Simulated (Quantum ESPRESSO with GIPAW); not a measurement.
# SiO₂: how strain moves the NMR lines

Quartz (SiO₂) in the trigonal space group P3₁21. GIPAW with PBEsol, as programmed for Quantum ESPRESSO, gave the shielding tensors, with the atoms relaxed in each cell. The cell was strained along its z axis alone, from −1.5 to 1.5 %. Lines are parabolas through the points.

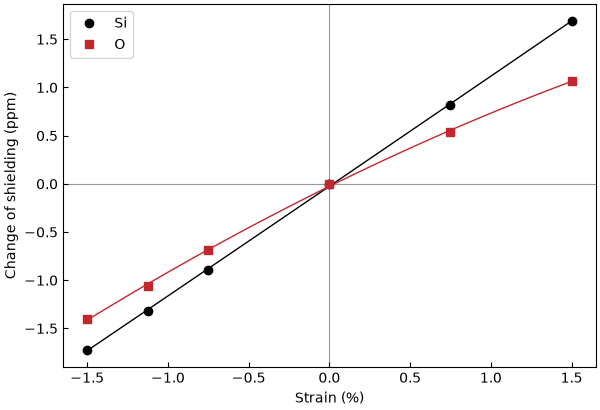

| strain (%) | mean bond at Si (Å) | Si (ppm) | O (ppm) |
| --- | --- | --- | --- |
| −1.5 | 1.621 | 423.7 | 200.2 |
| −1.1 | 1.621 | 424.1 | 200.5 |
| −0.8 | 1.621 | 424.5 | 200.9 |
| 0.0 | 1.621 | 425.4 | 201.6 |
| 0.8 | 1.621 | 426.2 | 202.1 |
| 1.5 | 1.622 | 427.1 | 202.6 |

Si moves more, by 1.1 ppm for 1 % of strain near zero. More shielding means a lower shift, so its line moves to the right in the spectrum as the crystal is stretched. Zero strain is the given cell, which needn't be this functional's own rest cell.

Unless a measurement is named, the values are calculated.

Measured cost of this study's runs, whether or not they are used above (PBEsol, SiO2, 9 atoms, k-mesh 5×5×4, cutoff 55 Ry), all on 8 MPI ranks of Arm Neoverse N1, shared host:

| program | run | runs | wall time |
| --- | --- | --- | --- |
| Quantum ESPRESSO's pw.x | SCF | 6 | 1.8 to 2.8 min each |
| Quantum ESPRESSO's gipaw.x | NMR shieldings | 6 | 5.9 to 7.2 min each |

Each time is that of one step. Some steps read the files of earlier runs, which need not all be listed here.

[This study's Quantum ESPRESSO runs used a patched development version (8.0dev).]
